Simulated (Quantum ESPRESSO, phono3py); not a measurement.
# MgO (Fm-3m): thermal conductivity from displaced supercells, part 7 of 10

Wanted: κ(T) of MgO with its sensitivity to mesh, solver and scattering.

Measurements to reproduce:
- thermal conductivity 60 W/m/K near room temperature (given in “Combining the AFLOW GIBBS and Elastic Libraries to efficiently and robustly screen thermo-mechanical properties of solids”, 2017, arXiv:1611.05714)
- thermal conductivity 60 W/m/K near room temperature (given in “Predicting the lattice thermal conductivity of solids by solving the Boltzmann transport equation: AFLOW - AAPL an automated, accurate and efficient framework”, 2017, arXiv:1611.05481)

Quantum ESPRESSO 7.5 and phono3py 4.10.0; DFT LDA, scalar-relativistic, plane waves, GBRV ultrasoft pseudopotentials (the session's first sound run).

So far. Step 7 (Harmonic constants from the forces): The time given is that of the 2 pw.x runs on displaced cells behind this step. Step 10 (Third-order constants from the forces): The time given is that of the 98 pw.x runs on displaced cells behind this step.

The database entry behind the starting cell differs from later determinations by our own check (about 0.1 % long), so it need not match the best structure at ambient conditions.

## (11) Relaxation-time solution, third order supercell 3×3×3, pair cutoff 3.754 Å

This step: DFT LDA, scalar-relativistic, plane waves, GBRV ultrasoft pseudopotentials; phono3py on Quantum ESPRESSO's forces (phono3py 4.10.0).

System of this step: MgO. The structure is cubic, space group Fm-3m (No. 225). Conventional cell: a = 4.162 Å, b = 4.162 Å, c = 4.162 Å, α = 90.00°, β = 90.00°, γ = 90.00°. Nearest to Mg lie 6 O at 2.08 Å. O has 6 Mg at 2.08 Å nearest. Farther neighbours and most contacts between anions are not listed.

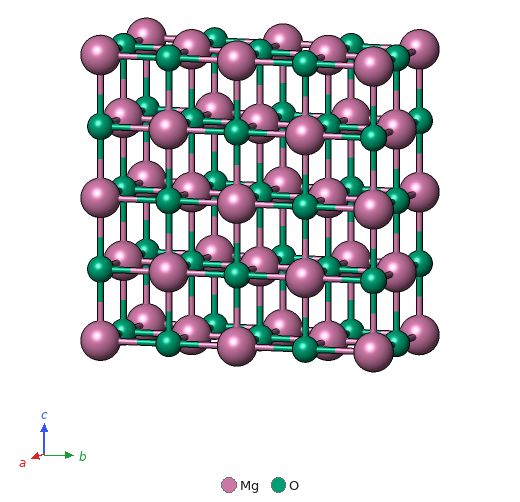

The cell of this step (magnesium pink, oxygen teal). 1×2×2 conventional cells are drawn. Some periodic images of atoms are drawn too.

phono3py.yaml reads:

```yaml
phono3py:
  version: "4.10.0"
  frequency_unit_conversion_factor: 15.633302
  symmetry_tolerance: 1.00000e-05

physical_unit:
  atomic_mass: "AMU"
  length: "angstrom"
  force: "eV/angstrom"

space_group:
  type: "Fm-3m"
  number: 225
  Hall_symbol: "-F 4 2 3"

primitive_matrix:
- [  1.000000000000000,  0.000000000000000,  0.000000000000000 ]
- [  0.000000000000000,  1.000000000000000,  0.000000000000000 ]
- [  0.000000000000000,  0.000000000000000,  1.000000000000000 ]

supercell_matrix:
- [   3,   0,   0 ]
- [   0,   3,   0 ]
- [   0,   0,   3 ]

# [primitive_cell block left out]
unit_cell:
  lattice:
  - [     0.000000000000000,     2.081000000000000,     2.081000000000000 ] # a
  - [     2.081000000000000,     0.000000000000000,     2.081000000000000 ] # b
  - [     2.081000000000000,     2.081000000000000,     0.000000000000000 ] # c
  points:
  - symbol: Mg # 1
    coordinates: [  0.000000000000000,  0.000000000000000,  0.000000000000000 ]
    mass: 24.305000
    reduced_to: 1
  - symbol: O # 2
    coordinates: [  0.500000000000000,  0.500000000000000,  0.500000000000000 ]
    mass: 15.999400
    reduced_to: 2

# [supercell block left out]
phonon_supercell_matrix:
- [   3,   0,   0 ]
- [   0,   3,   0 ]
- [   0,   0,   3 ]

# [phonon_primitive_cell block left out]
# [phonon_supercell block left out]
nac:
  born_effective_charge:
  - # 1 (Mg)
    - [  1.971350000000000,  0.000000000000000,  0.000000000000000 ]
    - [  0.000000000000000,  1.971350000000000,  0.000000000000000 ]
    - [  0.000000000000000,  0.000000000000000,  1.971350000000000 ]
  - # 2 (O)
    - [ -1.971350000000000,  0.000000000000000,  0.000000000000000 ]
    - [  0.000000000000000, -1.971350000000000,  0.000000000000000 ]
    - [  0.000000000000000,  0.000000000000000, -1.971350000000000 ]
  dielectric_constant:
    - [  3.187400000000000,  0.000000000000000,  0.000000000000000 ]
    - [  0.000000000000000,  3.187400000000000,  0.000000000000000 ]
    - [  0.000000000000000,  0.000000000000000,  3.187400000000000 ]
  unit_conversion_factor: 14.399652
```

Launch:

```console
$ phono3py phono3py.yaml --mesh 25 25 25 --br --isotope --nu --ts 100 150 200 300 400 500 600 800
```

Log:

```text
Rust backend (phonors) using rayon (8 threads).
Running in phono3py.load mode.
Spglib version 2.8.0
----------------------------- General settings -----------------------------
Run mode: conductivity-RTA
HDF5 data compression filter: gzip
Crystal structure was read from "phono3py.yaml".
Supercell (dim): [3 3 3]
Phonon supercell (dim-fc2): [3 3 3]
Primitive matrix:
  [1. 0. 0.]
  [0. 1. 0.]
  [0. 0. 1.]
Spacegroup: Fm-3m (225)
Use -v option to watch primitive cell, unit cell, and supercell structures.
NAC parameters were read from "phono3py.yaml".
fc3 was read from "fc3.hdf5".
fc2 was read from "fc2.hdf5".
----------------------------- Force constants ------------------------------
Max drift of fc3: 0.00000000 (zzz) 0.00000000 (zzz) 0.00000000 (zzz)
Max drift of fc2: 0.00000000 (xx) -0.00000000 (xx)
--------------------------- Calculation settings ---------------------------
Non-analytical term correction (NAC): True
NAC unit conversion factor:  14.39965
BZ integration: Tetrahedron-method
Temperature:  100.0  150.0  200.0  300.0  400.0 ... 800.0
Cutoff frequency: 0.01
Mesh sampling: [ 25 25 25 ]
Generating grid system ... [ 25 25 25 ]
fc3-r2q-transformation over three atoms: True
--------------------------- Phonon calculations ----------------------------
Use NAC by Gonze et al. (no real space sum in current implementation)
  PRB 50, 13035(R) (1994), PRB 55, 10355 (1997)
  G-cutoff distance: 1.58, Number of G-points: 307, Lambda: 0.29
Running harmonic phonon calculations...
-------------------- Lattice thermal conductivity (RTA) --------------------
Running heat capacity calculations...
Running velocity calculations...
Running isotope scattering calculations with tetrahedron method...
======================= Grid point 0 (1/455) =======================
q-point: ( 0.00  0.00  0.00)
Boundary mean free path (millimeter): 1000.000
Mass variance parameters: 7.40e-04 3.36e-05
Number of triplets: 455
Frequency     group velocity (x, y, z)     |gv|
  -0.000   (   0.000    0.000    0.000)    0.000
  -0.000   (   0.000    0.000    0.000)    0.000
   0.000   (   0.000    0.000    0.000)    0.000
  12.276   (   0.000    0.000    0.000)    0.000
  12.276   (   0.000    0.000    0.000)    0.000
  12.276   (   0.000    0.000    0.000)    0.000
======================= Grid point 1 (2/455) =======================
q-point: ( 0.04  0.00  0.00)
Boundary mean free path (millimeter): 1000.000
Mass variance parameters: 7.40e-04 3.36e-05
Number of triplets: 1469
Frequency     group velocity (x, y, z)     |gv|
   0.916   ( -31.732   31.732   31.732)   54.961
   0.916   ( -31.732   31.732   31.732)   54.961
   1.656   ( -57.285   57.285   57.285)   99.220
  12.265   (   0.768   -0.768   -0.768)    1.330
  12.265   (   0.768   -0.768   -0.768)    1.330
  21.437   (   1.988   -1.988   -1.988)    3.443
[452 grid points left out]
======================= Grid point 4107 (455/455) =======================
q-point: ( 0.72  0.48  0.24)
Boundary mean free path (millimeter): 1000.000
Mass variance parameters: 7.40e-04 3.36e-05
Number of triplets: 4069
Frequency     group velocity (x, y, z)     |gv|
  10.447   (  -0.000    0.882   17.671)   17.693
  11.200   (   0.000   24.054    1.295)   24.088
  11.527   (   0.000  -18.394  -19.108)   26.522
  13.309   (   0.000   -1.961    5.540)    5.877
  15.181   (   0.000   20.520    2.625)   20.687
  15.413   (  -0.000  -20.790   -3.802)   21.134
=================== End of collection of collisions ===================
----------- Thermal conductivity (W/m-k) with tetrahedron method -----------
#  T(K)        xx         yy         zz         yz         xz         xy
  100.0     272.826    272.826    272.826      0.000     -0.000     -0.000
  150.0     130.343    130.343    130.343      0.000     -0.000     -0.000
  200.0      91.209     91.209     91.209      0.000     -0.000     -0.000
  300.0      61.086     61.086     61.086      0.000     -0.000     -0.000
  400.0      46.965     46.965     46.965      0.000     -0.000     -0.000
  500.0      38.341     38.341     38.341      0.000     -0.000     -0.000
  600.0      32.444     32.444     32.444      0.000     -0.000     -0.000
  800.0      24.848     24.848     24.848      0.000     -0.000     -0.000

Thermal conductivity related properties were written into
"kappa-m252525.hdf5".
Summary of calculation was written in "phono3py.yaml".
```

Wall time 3.3 min (8 threads of Arm Neoverse N1, shared host); 25 min of CPU time.

This step gave:

```yaml
kappa_at_300_k: 61.09 W/m/K
kappa_xx_yy_zz_at_300_k: 61.09, 61.09, 61.09 W/m/K
normal_share_of_three_phonon_scattering_at_300_k: 0.685
```

W/m/K. Kappa, by row:

```
T (K)     xx     yy     zz  yz  xz  xy
  100  272.8  272.8  272.8   0   0   0
  150  130.3  130.3  130.3   0   0   0
  200  91.21  91.21  91.21   0   0   0
  300  61.09  61.09  61.09   0   0   0
  400  46.97  46.97  46.97   0   0   0
  500  38.34  38.34  38.34   0   0   0
  600  32.44  32.44  32.44   0   0   0
  800  24.85  24.85  24.85   0   0   0
```

The lattice thermal conductivity, xx by temperature:

```csv
temperature (K),"lattice thermal conductivity, xx (W/m/K)"
100,273
150,130
200,91.2
300,61.1
400,47.0
500,38.3
600,32.4
800,24.9
```

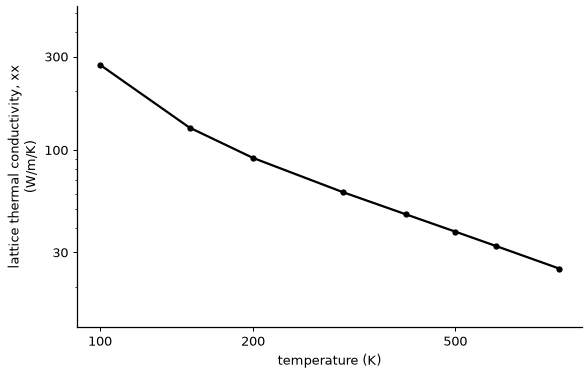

Lattice thermal conductivity, xx against temperature.

Table of mean scattering rate at 300 K by frequency:

```csv
frequency (THz),normal (1/ps),umklapp (1/ps)
0.45,-,-
1.34,0.029,0.00451
2.24,0.0507,0.0146
3.13,0.103,0.0288
4.02,0.218,0.0679
4.92,0.257,0.0833
5.81,0.239,0.0799
6.71,0.188,0.0684
7.60,0.16,0.0811
8.49,0.131,0.0958
9.39,0.112,0.0919
10.28,0.11,0.0723
11.18,0.172,0.0701
12.07,0.215,0.0556
12.96,0.264,0.0447
13.86,0.254,0.0987
14.75,0.217,0.252
15.65,0.303,0.356
16.54,0.504,0.474
17.44,0.814,0.523
18.33,1.21,0.479
19.22,1.87,0.501
20.12,3.78,1.06
21.01,4.73,1.19
```

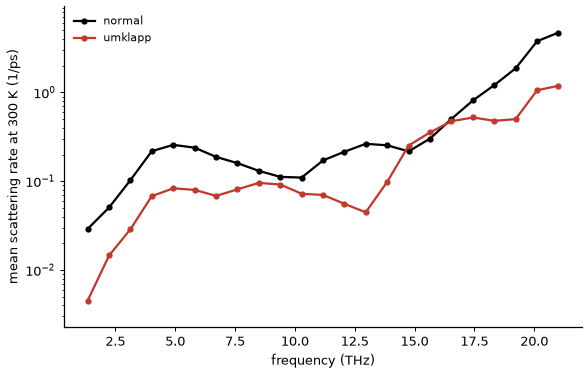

Mean scattering rate at 300 K against frequency.

The base value at 300 K is 61.1 W/(m K).

The lattice thermal conductivity, xx is 61.1 W/m/K at 300 K, going as T^-0.9 above 200 K.

## (12) Without isotopes, third order supercell 3×3×3, pair cutoff 3.754 Å

Leaving out the isotope term shows how much the natural mass disorder scatters.

phono3py.yaml is that of step 11.

Launch:

```console
$ phono3py phono3py.yaml --mesh 25 25 25 --br --ts 100 150 200 300 400 500 600 800
```

Log:

```text
[banner, memory and clock lines left out]
Rust backend (phonors) using rayon (8 threads).
Running in phono3py.load mode.
Spglib version 2.8.0
----------------------------- General settings -----------------------------
Run mode: conductivity-RTA
HDF5 data compression filter: gzip
Crystal structure was read from "phono3py.yaml".
Supercell (dim): [3 3 3]
Phonon supercell (dim-fc2): [3 3 3]
Primitive matrix:
  [1. 0. 0.]
  [0. 1. 0.]
  [0. 0. 1.]
Spacegroup: Fm-3m (225)
Use -v option to watch primitive cell, unit cell, and supercell structures.
NAC parameters were read from "phono3py.yaml".
fc3 was read from "fc3.hdf5".
fc2 was read from "fc2.hdf5".
----------------------------- Force constants ------------------------------
Max drift of fc3: 0.00000000 (zzz) 0.00000000 (zzz) 0.00000000 (zzz)
Max drift of fc2: 0.00000000 (xx) -0.00000000 (xx)
--------------------------- Calculation settings ---------------------------
Non-analytical term correction (NAC): True
NAC unit conversion factor:  14.39965
BZ integration: Tetrahedron-method
Temperature:  100.0  150.0  200.0  300.0  400.0 ... 800.0
Cutoff frequency: 0.01
Mesh sampling: [ 25 25 25 ]
Generating grid system ... [ 25 25 25 ]
fc3-r2q-transformation over three atoms: True
--------------------------- Phonon calculations ----------------------------
  PRB 50, 13035(R) (1994), PRB 55, 10355 (1997)
  G-cutoff distance: 1.58, Number of G-points: 307, Lambda: 0.29
Running harmonic phonon calculations...
-------------------- Lattice thermal conductivity (RTA) --------------------
Running heat capacity calculations...
Running velocity calculations...
======================= Grid point 0 (1/455) =======================
q-point: ( 0.00  0.00  0.00)
Boundary mean free path (millimeter): 1000.000
Number of triplets: 455
Frequency     group velocity (x, y, z)     |gv|
  -0.000   (   0.000    0.000    0.000)    0.000
  -0.000   (   0.000    0.000    0.000)    0.000
   0.000   (   0.000    0.000    0.000)    0.000
  12.276   (   0.000    0.000    0.000)    0.000
  12.276   (   0.000    0.000    0.000)    0.000
  12.276   (   0.000    0.000    0.000)    0.000
======================= Grid point 1 (2/455) =======================
q-point: ( 0.04  0.00  0.00)
Boundary mean free path (millimeter): 1000.000
Number of triplets: 1469
Frequency     group velocity (x, y, z)     |gv|
   0.916   ( -31.732   31.732   31.732)   54.961
   0.916   ( -31.732   31.732   31.732)   54.961
   1.656   ( -57.285   57.285   57.285)   99.220
  12.265   (   0.768   -0.768   -0.768)    1.330
  12.265   (   0.768   -0.768   -0.768)    1.330
  21.437   (   1.988   -1.988   -1.988)    3.443
[452 grid points left out]
======================= Grid point 4107 (455/455) =======================
q-point: ( 0.72  0.48  0.24)
Boundary mean free path (millimeter): 1000.000
Number of triplets: 4069
Frequency     group velocity (x, y, z)     |gv|
  10.447   (  -0.000    0.882   17.671)   17.693
  11.200   (   0.000   24.054    1.295)   24.088
  11.527   (   0.000  -18.394  -19.108)   26.522
  13.309   (   0.000   -1.961    5.540)    5.877
  15.181   (   0.000   20.520    2.625)   20.687
  15.413   (  -0.000  -20.790   -3.802)   21.134
=================== End of collection of collisions ===================
----------- Thermal conductivity (W/m-k) with tetrahedron method -----------
#  T(K)        xx         yy         zz         yz         xz         xy
  100.0     370.392    370.392    370.392      0.000     -0.000     -0.000
  150.0     172.151    172.151    172.151      0.000     -0.000     -0.000
  200.0     115.729    115.729    115.729      0.000     -0.000     -0.000
  300.0      72.847     72.847     72.847      0.000     -0.000     -0.000
  400.0      53.952     53.952     53.952      0.000     -0.000     -0.000
  500.0      42.992     42.992     42.992      0.000     -0.000     -0.000
  600.0      35.771     35.771     35.771      0.000     -0.000     -0.000
  800.0      26.799     26.799     26.799      0.000     -0.000     -0.000

Thermal conductivity related properties were written into
"kappa-m252525.hdf5".
Summary of calculation was written in "phono3py.yaml".
```

Run time: 3 min. Hardware: 8 threads; 23 min of CPU time.

This step gave:

```yaml
kappa_at_300_k: 72.85 W/m/K
kappa_xx_yy_zz_at_300_k: 72.85, 72.85, 72.85 W/m/K
```

W/m/K. Kappa, by row:

| T (K) | xx | yy | zz | yz | xz | xy |
| --- | --- | --- | --- | --- | --- | --- |
| 100 | 370.4 | 370.4 | 370.4 | 0 | 0 | 0 |
| 150 | 172.2 | 172.2 | 172.2 | 0 | 0 | 0 |
| 200 | 115.7 | 115.7 | 115.7 | 0 | 0 | 0 |
| 300 | 72.85 | 72.85 | 72.85 | 0 | 0 | 0 |
| 400 | 53.95 | 53.95 | 53.95 | 0 | 0 | 0 |
| 500 | 42.99 | 42.99 | 42.99 | 0 | 0 | 0 |
| 600 | 35.77 | 35.77 | 35.77 | 0 | 0 | 0 |
| 800 | 26.8 | 26.8 | 26.8 | 0 | 0 | 0 |

κ at 300 K goes from 61.1 in the base run to 72.8 W/(m K).

## (13) Another q-mesh, third order supercell 3×3×3, pair cutoff 3.754 Å

The q-mesh of the transport sums changes, with the same scattering terms.

phono3py.yaml is that of step 12.

Launch:

```console
$ phono3py phono3py.yaml --mesh 5 5 5 --br --isotope --ts 100 300 600
```

Log:

```text
[banner, memory and clock lines left out]
Rust backend (phonors) using rayon (8 threads).
Running in phono3py.load mode.
Spglib version 2.8.0
----------------------------- General settings -----------------------------
Run mode: conductivity-RTA
HDF5 data compression filter: gzip
Crystal structure was read from "phono3py.yaml".
Supercell (dim): [3 3 3]
Phonon supercell (dim-fc2): [3 3 3]
Primitive matrix:
  [1. 0. 0.]
  [0. 1. 0.]
  [0. 0. 1.]
Spacegroup: Fm-3m (225)
Use -v option to watch primitive cell, unit cell, and supercell structures.
NAC parameters were read from "phono3py.yaml".
fc3 was read from "fc3.hdf5".
fc2 was read from "fc2.hdf5".
----------------------------- Force constants ------------------------------
Max drift of fc3: 0.00000000 (zzz) 0.00000000 (zzz) 0.00000000 (zzz)
Max drift of fc2: 0.00000000 (xx) -0.00000000 (xx)
--------------------------- Calculation settings ---------------------------
Non-analytical term correction (NAC): True
NAC unit conversion factor:  14.39965
BZ integration: Tetrahedron-method
Temperature:  100.0  300.0  600.0
Cutoff frequency: 0.01
Mesh sampling: [ 5 5 5 ]
Generating grid system ... [ 5 5 5 ]
fc3-r2q-transformation over three atoms: True
--------------------------- Phonon calculations ----------------------------
  PRB 50, 13035(R) (1994), PRB 55, 10355 (1997)
  G-cutoff distance: 1.58, Number of G-points: 307, Lambda: 0.29
Running harmonic phonon calculations...
-------------------- Lattice thermal conductivity (RTA) --------------------
Running heat capacity calculations...
Running velocity calculations...
Running isotope scattering calculations with tetrahedron method...
======================= Grid point 0 (1/10) =======================
q-point: ( 0.00  0.00  0.00)
Boundary mean free path (millimeter): 1000.000
Mass variance parameters: 7.40e-04 3.36e-05
Number of triplets: 10
Frequency     group velocity (x, y, z)     |gv|
  -0.000   (   0.000    0.000    0.000)    0.000
  -0.000   (   0.000    0.000    0.000)    0.000
   0.000   (   0.000    0.000    0.000)    0.000
  12.276   (   0.000    0.000    0.000)    0.000
  12.276   (   0.000    0.000    0.000)    0.000
  12.276   (   0.000    0.000    0.000)    0.000
======================= Grid point 1 (2/10) =======================
q-point: ( 0.20  0.00  0.00)
Boundary mean free path (millimeter): 1000.000
Mass variance parameters: 7.40e-04 3.36e-05
Number of triplets: 19
Frequency     group velocity (x, y, z)     |gv|
   4.490   ( -29.557   29.557   29.557)   51.194
   4.490   ( -29.557   29.557   29.557)   51.194
   8.028   ( -52.071   52.071   52.071)   90.190
  12.029   (   3.094   -3.094   -3.094)    5.359
  12.029   (   3.094   -3.094   -3.094)    5.359
  20.775   (   9.316   -9.316   -9.316)   16.136
[7 grid points left out]
======================= Grid point 40 (10/10) =======================
q-point: ( 0.60  0.40  0.20)
Boundary mean free path (millimeter): 1000.000
Mass variance parameters: 7.40e-04 3.36e-05
Number of triplets: 39
Frequency     group velocity (x, y, z)     |gv|
   9.540   (  -0.000    5.849   22.652)   23.395
  10.504   (   0.000   29.180    9.375)   30.649
  12.202   (   0.000   -0.077    4.241)    4.242
  13.231   (   0.000   -9.045    0.068)    9.045
  14.545   (   0.000   17.344   10.352)   20.199
  16.155   (   0.000  -17.273  -16.457)   23.858
=================== End of collection of collisions ===================
----------- Thermal conductivity (W/m-k) with tetrahedron method -----------
#  T(K)        xx         yy         zz         yz         xz         xy
  100.0     113.659    113.659    113.659      0.000      0.000     -0.000
  300.0      69.893     69.893     69.893      0.000      0.000     -0.000
  600.0      40.766     40.766     40.766      0.000      0.000     -0.000

Thermal conductivity related properties were written into
"kappa-m555.hdf5".
Summary of calculation was written in "phono3py.yaml".
```

It took 1.3 s on 8 threads; 1.5 s of CPU time.

Numbers from this step:

- κ at 300 K: 69.89 W/m/K
- κ xx, yy, zz at 300 K: 69.89, 69.89, 69.89 W/m/K

W/m/K. Kappa, by row:

| T (K) | xx | yy | zz | yz | xz | xy |
| --- | --- | --- | --- | --- | --- | --- |
| 100 | 113.7 | 113.7 | 113.7 | 0 | 0 | 0 |
| 300 | 69.89 | 69.89 | 69.89 | 0 | 0 | 0 |
| 600 | 40.77 | 40.77 | 40.77 | 0 | 0 | 0 |

κ at 300 K goes from 61.1 in the base run to 69.9 W/(m K).

## (14) Another q-mesh, third order supercell 3×3×3, pair cutoff 3.754 Å (run 2)

The q-mesh of the transport sums changes, with the same scattering terms.

phono3py.yaml is that of step 13.

Launch:

```console
$ phono3py phono3py.yaml --mesh 9 9 9 --br --isotope --ts 100 300 600
```

Log:

```text
[banner, memory and clock lines left out]
Rust backend (phonors) using rayon (8 threads).
Running in phono3py.load mode.
Spglib version 2.8.0
----------------------------- General settings -----------------------------
Run mode: conductivity-RTA
HDF5 data compression filter: gzip
Crystal structure was read from "phono3py.yaml".
Supercell (dim): [3 3 3]
Phonon supercell (dim-fc2): [3 3 3]
Primitive matrix:
  [1. 0. 0.]
  [0. 1. 0.]
  [0. 0. 1.]
Spacegroup: Fm-3m (225)
Use -v option to watch primitive cell, unit cell, and supercell structures.
[...]
14.929   (   0.000   19.454    6.781)   20.602
  15.696   (  -0.000  -19.491   -8.865)   21.412
=================== End of collection of collisions ===================
----------- Thermal conductivity (W/m-k) with tetrahedron method -----------
#  T(K)        xx         yy         zz         yz         xz         xy
  100.0     202.911    202.911    202.911      0.000     -0.000     -0.000
  300.0      58.996     58.996     58.996      0.000     -0.000     -0.000
  600.0      32.467     32.467     32.467      0.000     -0.000     -0.000

Thermal conductivity related properties were written into
"kappa-m999.hdf5".
Summary of calculation was written in "phono3py.yaml".
```

The job ended after 1.9 s (8 threads).

W/m/K. Kappa, by row:

```csv
T (K),xx,yy,zz,yz,xz,xy
100,202.9,202.9,202.9,0,0,0
300,59,59,59,0,0,0
600,32.47,32.47,32.47,0,0,0
```

κ at 300 K goes from 61.1 in the base run to 59 W/(m K).

(Part 7 of 10 ends here.)

[Logs are printed without paths, hosts, clocks, repeated set-up lines and the standing remarks that a program may print on its own settings, such as how far it seeks lower states.]

[Hosts, paths, dates, database ids (printed as entryN), source tags and the programs' standing remarks are cut or masked in the printed files.]

[A step with changed settings may run another functional than the one named; its input shows which.]

[Of the runs on displaced cells, only some may be shown.]
